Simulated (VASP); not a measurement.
# The band structure of TlBiS₂

TlBiS₂, trigonal, space group R3̄m (No. 166); a = 4.104 Å and c = 21.872 Å. The plot shows bands computed with r²SCAN and spin–orbit coupling in VASP (a plane-wave cutoff of 350 eV and 6 × 6 × 6 k-points). Dots are the computed points. Zero is the top of the valence band.

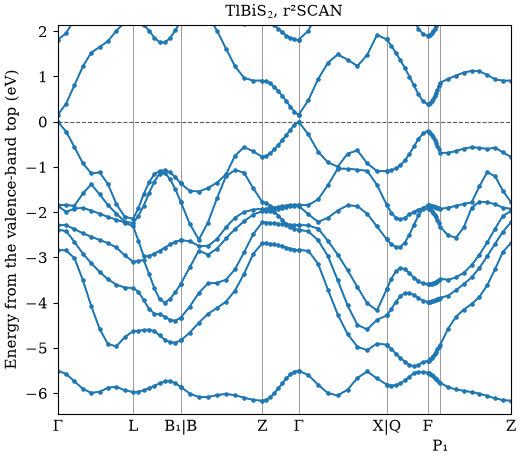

Both band edges lie at Γ on this path. The gap is 0.15 eV and direct on this path, to within 0.01 eV. The top valence bands (7 of them) reach down to −6.2 eV.

| point | highest filled (eV) | lowest empty (eV) | difference (eV) |
| --- | --- | --- | --- |
| Γ | 0.00 | 0.15 | 0.15 |
| L | −2.15 | 2.25 | 4.40 |
| B₁ | −1.37 | 2.22 | 3.59 |
| B | −1.37 | 2.22 | 3.59 |
| Z | −0.78 | 0.91 | 1.69 |
| X | −1.09 | 1.82 | 2.91 |
| Q | −1.09 | 1.82 | 2.91 |
| F | −0.21 | 0.39 | 0.60 |
| P₁ | −0.69 | 0.86 | 1.55 |

Some of these levels lie outside the frame of the plot.

Cost of the run (VASP, SCF and bands, r2SCAN, spin-orbit, TlBiS2, 4 atoms, k-mesh 6×6×6, cutoff 350 eV): 20 min of wall time on 8 MPI ranks of Intel Xeon Platinum 8259CL at 2.50GHz (Skylake/Cascade Lake), shared host.
